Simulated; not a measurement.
# AlGeHO (singlet): correlated methods under varied settings

Aim: run AlGeHO (singlet) at one geometry under a spread of methods and options, and see what each costs and gives.

Computed with an electronic-structure code, Gaussian basis. Level: the settings change from run to run.

24 further runs of the same task are left out: 6 that didn't finish, 18 set aside as unsound or not needed. Runs told in other sessions of the task aren't counted.

## Step 1: What is computed

The geometry is a PBE0/def2-TZVP stationary point (not a proven minimum) of the parent state, kept for this charge and spin. No spin-orbit coupling is included. The filled d shell of Ge may be among the frozen orbitals whatever the setting's name suggests.

4 atoms, charge 0, spin multiplicity 1.

Atoms are counted from 1 here; the program's logs count them from 0.

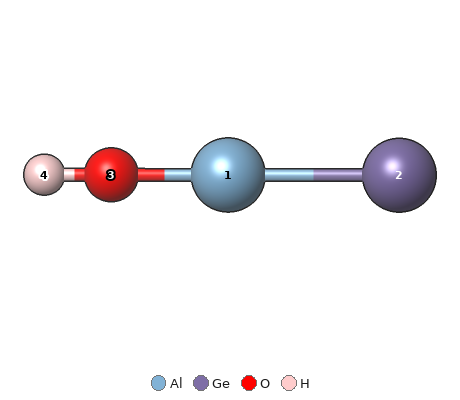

The geometry (aluminium light blue, germanium purple, oxygen red, hydrogen pink); atoms are numbered from 1 in the order of the file.

## Step 2: CCSD(T) on RHF/cc-pVDZ

in.yaml

```yaml
crystal:
  periodic: [false, false, false]
  atoms:
    - {symbol: Al, position_ang: [0.000000, 0.000000, -0.457800]}
    - {symbol: Ge, position_ang: [0.000000, 0.000000, -2.877000]}
    - {symbol: O, position_ang: [0.000000, 0.000000, 1.193600]}
    - {symbol: H, position_ang: [0.000000, 0.000000, 2.141200]}
basis:
  gaussian: {orbitals: cc-pVDZ}
magnetization: {spin_polarized: false}
correlation: {method: ccsd_t, electrons: outside_noble_gas}
scf: {lower_state_search: off}
```

The run is started by

```
$ dft run in.yaml --threads 1 --pin off --events-out ev --progress --plain --max-ram 2393MiB
```

Log:

```text
Functional definition: HF
  name "HF"
  cite "Fock, Z. Phys. 61, 126 (1930) doi:10.1007/BF01340294"
  parent pbe
  exchange = exact_x
  correlation = 0
these checks for a lower state are left out or cut short: stability, starts, cluster_reference, orbital_swaps, neighbouring_geometries, increment
682 factors; integrals over basis functions are off by at most 1.4e-3 eV
mean field evaluation 1: about -65105.1865 eV, gradient 3.7e1 eV
mean field evaluation 2: about -65105.1886 eV, gradient 3.7e1 eV
mean field evaluation 4: about -65107.9538 eV, gradient 2.0e0 eV
mean field evaluation 8: about -65107.9919 eV, gradient 4.1e-3 eV
mean field -65107.99187663 eV, -2392.6745696843 hartree, gradient 3.8e-6 eV, S^2 0.000000; 0 other end points of the search recorded, 0 dependent functions left out
20 core orbitals not correlated: weight in the atoms' cores, before any rotation towards them, 1.000 or more for the frozen orbitals, at most 0.000 for the correlated occupied ones
reference -65107.99187663 eV, -2392.6745696843 hartree; 7, 7 occupied and 37, 37 virtual orbitals, 682 factors
second order -8.27551346 eV of doubles, -0.00000000 eV of singles
cycle   1  -8.65560076 eV  change   -3.8e-1 eV  update   1.0e-1
cycle   2  -8.96494671 eV  change   -3.1e-1 eV  update   4.0e-2
cycle   3  -9.06524657 eV  change   -1.0e-1 eV  update   2.5e-2
cycle   4  -9.06360718 eV  change    1.6e-3 eV  update   1.2e-2
cycle   5  -9.06426256 eV  change   -6.6e-4 eV  update   8.4e-3
cycle   6  -9.07015647 eV  change   -5.9e-3 eV  update   6.1e-3
cycle   7  -9.07159856 eV  change   -1.4e-3 eV  update   3.2e-3
cycle   8  -9.07276304 eV  change   -1.2e-3 eV  update   1.5e-3
cycle   9  -9.07390440 eV  change   -1.1e-3 eV  update   6.1e-4
cycle  10  -9.07371968 eV  change    1.8e-4 eV  update   2.7e-4
cycle  11  -9.07366247 eV  change    5.7e-5 eV  update   1.3e-4
cycle  12  -9.07371324 eV  change   -5.1e-5 eV  update   4.5e-5
cycle  13  -9.07373052 eV  change   -1.7e-5 eV  update   1.9e-5
cycle  14  -9.07374401 eV  change   -1.3e-5 eV  update   9.1e-6
cycle  15  -9.07374900 eV  change   -5.0e-6 eV  update   3.3e-6
perturbative correction -0.28825283 eV, -0.0105930961 hartree
Total energy: -65117.35387847 eV, -2393.0186169059 hartree
Checks for a lower state left out: stability, starts, cluster_reference, orbital_swaps, neighbouring_geometries, increment
```

Wall time 1.1 s (1 thread of Arm Neoverse V1, shared host).

From the report: correlation -9.3620 eV; T1 0.019; largest double amplitude 0.17.

## Step 3: CCSD(T) on RHF/cc-pVDZ

Changes to in.yaml since step 2:

```diff
@@ -11,2 +11,3 @@
 correlation: {method: ccsd_t, electrons: outside_noble_gas}
-scf: {lower_state_search: off}
+accuracy: high
+output: {forces: true}
```

The command is unchanged.

Log:

```text
Functional definition: HF
  name "HF"
  cite "Fock, Z. Phys. 61, 126 (1930) doi:10.1007/BF01340294"
  parent pbe
  exchange = exact_x
  correlation = 0
1213 factors; integrals over basis functions are off by at most 8.7e-9 eV
mean field evaluation 1: about -65105.1800 eV, gradient 3.7e1 eV
mean field evaluation 2: about -65105.1874 eV, gradient 3.7e1 eV
mean field evaluation 4: about -65107.9535 eV, gradient 2.0e0 eV
mean field evaluation 8: about -65107.9920 eV, gradient 4.1e-3 eV
mean field evaluation 16: about -65105.1800 eV, gradient 3.7e1 eV
mean field evaluation 32: about -65107.9920 eV, gradient 4.9e-8 eV
mean field evaluation 64: about -65107.9920 eV, gradient 5.6e-3 eV
mean field -65107.99200492 eV, -2392.6745743989 hartree, gradient 2.6e-8 eV, S^2 0.000000; 3 other end points of the search recorded, 0 dependent functions left out; unrestricted orbitals would lower it
mean field evaluation 96: about -65108.9632 eV, gradient 2.7e-1 eV
20 core orbitals not correlated: weight in the atoms' cores, before any rotation towards them, 1.000 or more for the frozen orbitals, at most 0.000 for the correlated occupied ones
reference -65107.99200492 eV, -2392.6745743989 hartree; 7, 7 occupied and 37, 37 virtual orbitals, 1213 factors
second order -8.27555187 eV of doubles, -0.00000000 eV of singles
cycle   1  -8.65561186 eV  change   -3.8e-1 eV  update   1.0e-1
cycle   2  -8.96495745 eV  change   -3.1e-1 eV  update   4.0e-2
cycle   3  -9.06525944 eV  change   -1.0e-1 eV  update   2.5e-2
cycle   4  -9.06362072 eV  change    1.6e-3 eV  update   1.2e-2
cycle   5  -9.06427475 eV  change   -6.5e-4 eV  update   8.4e-3
cycle   6  -9.07016912 eV  change   -5.9e-3 eV  update   6.1e-3
cycle   7  -9.07161228 eV  change   -1.4e-3 eV  update   3.2e-3
cycle   8  -9.07277575 eV  change   -1.2e-3 eV  update   1.5e-3
cycle   9  -9.07391733 eV  change   -1.1e-3 eV  update   6.1e-4
cycle  10  -9.07373219 eV  change    1.9e-4 eV  update   2.7e-4
cycle  11  -9.07367506 eV  change    5.7e-5 eV  update   1.3e-4
cycle  12  -9.07372552 eV  change   -5.0e-5 eV  update   4.5e-5
cycle  13  -9.07374337 eV  change   -1.8e-5 eV  update   1.9e-5
cycle  14  -9.07375688 eV  change   -1.4e-5 eV  update   9.1e-6
cycle  15  -9.07376194 eV  change   -5.1e-6 eV  update   3.3e-6
cycle  16  -9.07376130 eV  change    6.5e-7 eV  update   1.7e-6
cycle  17  -9.07376065 eV  change    6.4e-7 eV  update   7.7e-7
cycle  18  -9.07376052 eV  change    1.4e-7 eV  update   5.2e-7
cycle  19  -9.07376048 eV  change    3.8e-8 eV  update   3.9e-7
cycle  20  -9.07376063 eV  change   -1.5e-7 eV  update   2.7e-7
cycle  21  -9.07376093 eV  change   -3.0e-7 eV  update   1.9e-7
cycle  22  -9.07376093 eV  change    4.5e-9 eV  update   7.4e-8
cycle  23  -9.07376096 eV  change   -3.7e-8 eV  update   4.7e-8
cycle  24  -9.07376105 eV  change   -8.5e-8 eV  update   1.8e-7
cycle  25  -9.07376110 eV  change   -4.7e-8 eV  update   1.1e-7
cycle  26  -9.07376111 eV  change   -1.6e-8 eV  update   3.1e-8
cycle  27  -9.07376110 eV  change    9.4e-9 eV  update   1.2e-8
cycle  28  -9.07376111 eV  change   -3.1e-9 eV  update   5.8e-9
cycle  29  -9.07376111 eV  change   -2.0e-9 eV  update   2.8e-9
cycle  30  -9.07376111 eV  change   -1.7e-9 eV  update   1.0e-9
cycle  31  -9.07376111 eV  change  -5.1e-10 eV  update  4.0e-10
perturbative correction -0.28825223 eV, -0.0105930740 hartree
the calculation of the forces begins
Total energy: -65117.35401826 eV, -2393.0186220432 hartree
Atom 0 at     0.000000     0.000000    -0.457800 Å, force    -0.000000    -0.000000    -0.811503 eV/Å
Atom 1 at     0.000000     0.000000    -2.877000 Å, force     0.000000     0.000000    -0.487221 eV/Å
Atom 2 at     0.000000     0.000000     1.193600 Å, force    -0.000000    -0.000000     1.004680 eV/Å
Atom 3 at     0.000000     0.000000     2.141200 Å, force     0.000000     0.000000     0.294044 eV/Å
Dipole moment:     0.000000     0.000000     0.588583 e Å
```

It took 11 s on 1 thread of Arm Neoverse V1, shared host.

From the report: correlation -9.3620 eV; T1 0.019; largest double amplitude 0.17.

## Step 4: CISD/6-31G

Changes to in.yaml since step 3:

```diff
@@ -8,6 +8,4 @@
 basis:
-  gaussian: {orbitals: cc-pVDZ}
-magnetization: {spin_polarized: false}
-correlation: {method: ccsd_t, electrons: outside_noble_gas}
+  gaussian: {orbitals: 6-31G}
+correlation: {active_space: {ras: {orbitals: [12, 0, 26], electrons: 24, max_holes: 2, max_particles: 2}, fixed_orbitals: true}}
 accuracy: high
-output: {forces: true}
```

The command is unchanged.

Log:

```text
Functional definition: HF
  name "HF"
  cite "Fock, Z. Phys. 61, 126 (1930) doi:10.1007/BF01340294"
  parent pbe
  exchange = exact_x
  correlation = 0
895 factors; integrals over basis functions are off by at most 4.2e-9 eV
mean field evaluation 1: about -65095.5625 eV, gradient 3.6e1 eV
mean field evaluation 2: about -65095.6059 eV, gradient 3.6e1 eV
mean field evaluation 4: about -65098.2618 eV, gradient 1.8e0 eV
mean field evaluation 8: about -65098.2870 eV, gradient 2.4e-1 eV
mean field evaluation 16: about -65098.2884 eV, gradient 2.6e-8 eV
mean field evaluation 32: about -65098.2842 eV, gradient 5.7e-1 eV
mean field -65098.28835316 eV, -2392.3179717739 hartree, gradient 7.4e-8 eV, S^2 0.000000; 3 other end points of the search recorded, 0 dependent functions left out
reference -65098.28835316 eV, -2392.3179717739 hartree; 27, 27 occupied and 26, 26 virtual orbitals, 895 factors
state -65106.85916131 eV, -2392.6329431638 hartree
Total energy: -65106.85916131 eV, -2392.6329431638 hartree
```

Run time: 5.5 s. Hardware: 1 thread of Arm Neoverse V1, shared host.

From the report: 37,831 determinants.

## Step 5: BCCD(T) on RHF/cc-pVDZ

Changes to in.yaml since step 4:

```diff
@@ -8,4 +8,5 @@
 basis:
-  gaussian: {orbitals: 6-31G}
-correlation: {active_space: {ras: {orbitals: [12, 0, 26], electrons: 24, max_holes: 2, max_particles: 2}, fixed_orbitals: true}}
+  gaussian: {orbitals: cc-pVDZ, point_charges: [{charge: -1.00, position_ang: [2.665, 0.579, 0.072]}]}
+magnetization: {spin_polarized: false}
+correlation: {method: bccd_t, electrons: valence, diis_vectors: 2}
 accuracy: high
```

Launched as before.

Log:

```text
Functional definition: HF
  name "HF"
  cite "Fock, Z. Phys. 61, 126 (1930) doi:10.1007/BF01340294"
  parent pbe
  exchange = exact_x
  correlation = 0
1213 factors; integrals over basis functions are off by at most 6.1e-9 eV
mean field evaluation 1: about -65106.6807 eV, gradient 3.5e1 eV
mean field evaluation 2: about -65106.6874 eV, gradient 3.5e1 eV
mean field evaluation 4: about -65109.2555 eV, gradient 2.0e0 eV
mean field evaluation 8: about -65109.2955 eV, gradient 3.4e-3 eV
mean field evaluation 16: about -65106.6806 eV, gradient 3.5e1 eV
mean field evaluation 32: about -65108.8219 eV, gradient 1.0e-2 eV
mean field evaluation 64: about -65102.9784 eV, gradient 6.4e0 eV
mean field evaluation 96: about -65103.2436 eV, gradient 2.7e-2 eV
mean field -65109.29554475 eV, -2392.7224786041 hartree, gradient 1.0e-8 eV, S^2 0.000000; 5 other end points of the search recorded, 0 dependent functions left out; unrestricted orbitals would lower it
mean field evaluation 128: about -65110.0973 eV, gradient 3.8e-2 eV
determinant -65109.29554475 eV, -2392.7224786041 hartree, with singles and doubles -65118.68661515 eV, -2393.0675940756 hartree
determinant -65108.82188333 eV, -2392.7050718678 hartree, with singles and doubles -65118.24004996 eV, -2393.0511831076 hartree
determinant -65109.29554475 eV, -2392.7224786041 hartree, with singles and doubles -65118.69269854 eV, -2393.0678176360 hartree
determinant -65108.82188333 eV, -2392.7050718678 hartree, with singles and doubles -65118.26627103 eV, -2393.0521467141 hartree
15 core orbitals not correlated: weight in the atoms' cores, before any rotation towards them, 1.000 or more for the frozen orbitals, at most 0.000 for the correlated occupied ones
reference -65109.29554475 eV, -2392.7224786041 hartree; 12, 12 occupied and 37, 37 virtual orbitals, 1213 factors
second order -8.64254698 eV of doubles, -0.00000000 eV of singles
cycle   1  -9.37283552 eV  change    2.4e-2 eV  update   1.1e-2
cycle   2  -9.37398457 eV  change   -1.1e-3 eV  update   2.6e-3
cycle   3  -9.37404728 eV  change   -6.3e-5 eV  update   9.8e-4
cycle   4  -9.37325333 eV  change    7.9e-4 eV  update   2.6e-4
cycle   5  -9.37338547 eV  change   -1.3e-4 eV  update   1.4e-4
cycle   6  -9.37333757 eV  change    4.8e-5 eV  update   7.2e-5
cycle   7  -9.37332214 eV  change    1.5e-5 eV  update   4.4e-5
cycle   8  -9.37332044 eV  change    1.7e-6 eV  update   3.1e-5
cycle   9  -9.37330471 eV  change    1.6e-5 eV  update   2.1e-5
cycle  10  -9.37330031 eV  change    4.4e-6 eV  update   1.3e-5
cycle  11  -9.37329263 eV  change    7.7e-6 eV  update   8.3e-6
cycle  12  -9.37329059 eV  change    2.0e-6 eV  update   4.7e-6
cycle  13  -9.37328927 eV  change    1.3e-6 eV  update   3.0e-6
cycle  14  -9.37328894 eV  change    3.3e-7 eV  update   1.9e-6
cycle  15  -9.37328893 eV  change    1.2e-8 eV  update   1.4e-6
cycle  16  -9.37328905 eV  change   -1.2e-7 eV  update   1.1e-6
cycle  17  -9.37328936 eV  change   -3.1e-7 eV  update   8.5e-7
cycle  18  -9.37328967 eV  change   -3.1e-7 eV  update   6.2e-7
cycle  19  -9.37328983 eV  change   -1.5e-7 eV  update   5.2e-7
cycle  20  -9.37329016 eV  change   -3.4e-7 eV  update   4.1e-7
cycle  21  -9.37329031 eV  change   -1.4e-7 eV  update   2.3e-7
cycle  22  -9.37329043 eV  change   -1.3e-7 eV  update   1.7e-7
cycle  23  -9.37329057 eV  change   -1.3e-7 eV  update   1.3e-7
cycle  24  -9.37329044 eV  change    1.3e-7 eV  update   7.8e-8
cycle  25  -9.37329044 eV  change    1.5e-9 eV  update   5.6e-8
cycle  26  -9.37329045 eV  change   -9.3e-9 eV  update   4.6e-8
cycle  27  -9.37328991 eV  change    5.3e-7 eV  update   1.6e-7
cycle  28  -9.37328978 eV  change    1.3e-7 eV  update   6.6e-8
cycle  29  -9.37328977 eV  change    1.3e-8 eV  update   3.6e-8
cycle  30  -9.37328975 eV  change    2.0e-8 eV  update   2.3e-8
cycle  31  -9.37328975 eV  change   6.8e-10 eV  update   1.5e-8
cycle  32  -9.37328975 eV  change    3.1e-9 eV  update   9.2e-9
cycle  33  -9.37328975 eV  change  -1.0e-10 eV  update   5.7e-9
cycle  34  -9.37328975 eV  change   7.7e-10 eV  update   3.7e-9
cycle  35  -9.37328974 eV  change   7.8e-10 eV  update   2.5e-9
perturbative correction -0.31614983 eV, -0.0116182921 hartree
Total energy: -65118.98498433 eV, -2393.0785589409 hartree
```

It took 16 s on 1 thread of Arm Neoverse V1, shared host.

From the report: correlation -9.6894 eV; largest double amplitude 0.14.

## Step 6: CCSD(T) on RHF/STO-3G

Changes to in.yaml since step 5:

```diff
@@ -8,5 +8,5 @@
 basis:
-  gaussian: {orbitals: cc-pVDZ, point_charges: [{charge: -1.00, position_ang: [2.665, 0.579, 0.072]}]}
+  gaussian: {orbitals: STO-3G}
 magnetization: {spin_polarized: false}
-correlation: {method: bccd_t, electrons: valence, diis_vectors: 2}
-accuracy: high
+correlation: {method: ccsd_t, electrons: valence}
+scf: {lower_state_search: light}
```

Same command.

Log:

```text
Functional definition: HF
  name "HF"
  cite "Fock, Z. Phys. 61, 126 (1930) doi:10.1007/BF01340294"
  parent pbe
  exchange = exact_x
  correlation = 0
348 factors; integrals over basis functions are off by at most 7.8e-5 eV
mean field evaluation 1: about -64353.3293 eV, gradient 2.4e1 eV
mean field evaluation 2: about -64353.3537 eV, gradient 2.4e1 eV
mean field evaluation 4: about -64355.4319 eV, gradient 1.1e0 eV
mean field evaluation 8: about -64355.4406 eV, gradient 4.1e-2 eV
mean field evaluation 16: about -64355.4117 eV, gradient 2.6e-1 eV
mean field evaluation 32: about -64355.4104 eV, gradient 2.3e0 eV
mean field evaluation 64: about -64355.4335 eV, gradient 1.1e0 eV
mean field -64355.44064556 eV, -2365.0188220400 hartree, gradient 3.6e-6 eV, S^2 0.000000; 4 other end points of the search recorded, 0 dependent functions left out; unrestricted orbitals would lower it
mean field evaluation 96: about -64355.4406 eV, gradient 1.7e-5 eV
unrestricted determinant -64356.67674984 eV, -2365.0642480345 hartree, S^2 1.0000
15 core orbitals not correlated: weight in the atoms' cores, before any rotation towards them, 0.999 or more for the frozen orbitals, at most 0.000 for the correlated occupied ones
reference -64355.44064556 eV, -2365.0188220400 hartree; 12, 12 occupied and 6, 6 virtual orbitals, 348 factors
second order -2.24980418 eV of doubles, -0.00000000 eV of singles
cycle   1  -2.53774877 eV  change   -2.9e-1 eV  update   1.2e-1
cycle   2  -2.82604554 eV  change   -2.9e-1 eV  update   4.8e-2
cycle   3  -2.93713679 eV  change   -1.1e-1 eV  update   3.2e-2
cycle   4  -2.95016730 eV  change   -1.3e-2 eV  update   1.5e-2
cycle   5  -2.95190627 eV  change   -1.7e-3 eV  update   1.1e-2
cycle   6  -2.95524325 eV  change   -3.3e-3 eV  update   9.4e-3
cycle   7  -2.96252641 eV  change   -7.3e-3 eV  update   8.6e-3
cycle   8  -2.97116019 eV  change   -8.6e-3 eV  update   7.4e-3
cycle   9  -2.97871374 eV  change   -7.6e-3 eV  update   5.3e-3
cycle  10  -2.98331211 eV  change   -4.6e-3 eV  update   2.4e-3
cycle  11  -2.98448583 eV  change   -1.2e-3 eV  update   1.0e-3
cycle  12  -2.98493784 eV  change   -4.5e-4 eV  update   5.5e-4
cycle  13  -2.98474862 eV  change    1.9e-4 eV  update   2.5e-4
cycle  14  -2.98467484 eV  change    7.4e-5 eV  update   1.1e-4
cycle  15  -2.98468220 eV  change   -7.4e-6 eV  update   4.7e-5
cycle  16  -2.98469022 eV  change   -8.0e-6 eV  update   2.5e-5
cycle  17  -2.98469912 eV  change   -8.9e-6 eV  update   1.1e-5
perturbative correction -0.19268914 eV, -0.0070811952 hartree
WARN: the results are in doubt because among natural orbitals full CI differs from the method by -0.114 eV
Total energy: -64358.61803382 eV, -2365.1355889049 hartree
In doubt: among natural orbitals full CI differs from the method by -0.114 eV
```

Wall time 0.75 s (1 thread of Arm Neoverse V1, shared host).

From the report: correlation -3.1774 eV; T1 0.022; largest double amplitude 0.32. Mind the lines of doubt at the end of the log.

## Step 7: CISD/cc-pVDZ

Changes to in.yaml since step 6:

```diff
@@ -8,5 +8,4 @@
 basis:
-  gaussian: {orbitals: STO-3G}
-magnetization: {spin_polarized: false}
-correlation: {method: ccsd_t, electrons: valence}
-scf: {lower_state_search: light}
+  gaussian: {orbitals: cc-pVDZ}
+correlation: {active_space: {ras: {orbitals: [7, 0, 37], electrons: 14, max_holes: 2, max_particles: 2}, fixed_orbitals: true}}
+scf: {lower_state_search: off}
```

Same command.

Log:

```text
Functional definition: HF
  name "HF"
  cite "Fock, Z. Phys. 61, 126 (1930) doi:10.1007/BF01340294"
  parent pbe
  exchange = exact_x
  correlation = 0
these checks for a lower state are left out or cut short: stability, starts, cluster_reference, orbital_swaps, neighbouring_geometries, increment
682 factors; integrals over basis functions are off by at most 1.4e-3 eV
mean field evaluation 1: about -65105.1865 eV, gradient 3.7e1 eV
mean field evaluation 2: about -65105.1886 eV, gradient 3.7e1 eV
mean field evaluation 4: about -65107.9538 eV, gradient 2.0e0 eV
mean field evaluation 8: about -65107.9919 eV, gradient 4.1e-3 eV
mean field -65107.99187663 eV, -2392.6745696843 hartree, gradient 3.8e-6 eV, S^2 0.000000; 0 other end points of the search recorded, 0 dependent functions left out
reference -65107.99187663 eV, -2392.6745696843 hartree; 27, 27 occupied and 37, 37 virtual orbitals, 682 factors
state -65116.02472827 eV, -2392.9697715372 hartree
Total energy: -65116.02472827 eV, -2392.9697715372 hartree
Checks for a lower state left out: stability, starts, cluster_reference, orbital_swaps, neighbouring_geometries, increment
```

Wall time 2.3 s (1 thread of Arm Neoverse V1, shared host).

From the report: 47,836 determinants.

## Step 8: CISD/cc-pVDZ

Changes to in.yaml since step 7:

```diff
@@ -9,3 +9,3 @@
   gaussian: {orbitals: cc-pVDZ}
+hamiltonian: {pseudopotentials: {relativity: none}}
 correlation: {active_space: {ras: {orbitals: [7, 0, 37], electrons: 14, max_holes: 2, max_particles: 2}, fixed_orbitals: true}}
-scf: {lower_state_search: off}
```

The command is unchanged.

Log:

```text
Functional definition: HF
  name "HF"
  cite "Fock, Z. Phys. 61, 126 (1930) doi:10.1007/BF01340294"
  parent pbe
  exchange = exact_x
  correlation = 0
682 factors; integrals over basis functions are off by at most 1.4e-3 eV
mean field evaluation 1: about -65105.1865 eV, gradient 3.7e1 eV
mean field evaluation 2: about -65105.1886 eV, gradient 3.7e1 eV
mean field evaluation 4: about -65107.9538 eV, gradient 2.0e0 eV
mean field evaluation 8: about -65107.9919 eV, gradient 4.1e-3 eV
mean field evaluation 16: about -65107.9919 eV, gradient 9.3e-6 eV
mean field evaluation 32: about -65103.8829 eV, gradient 5.3e0 eV
mean field -65107.99187664 eV, -2392.6745696845 hartree, gradient 6.8e-6 eV, S^2 0.000000; 4 other end points of the search recorded, 0 dependent functions left out
reference -65107.99187664 eV, -2392.6745696845 hartree; 27, 27 occupied and 37, 37 virtual orbitals, 682 factors
state -65116.02472827 eV, -2392.9697715371 hartree
Total energy: -65116.02472827 eV, -2392.9697715371 hartree
```

Wall time 3.2 s (1 thread of Arm Neoverse V1, shared host).

From the report: 25,880 determinants.

[end of part 1 of 2]
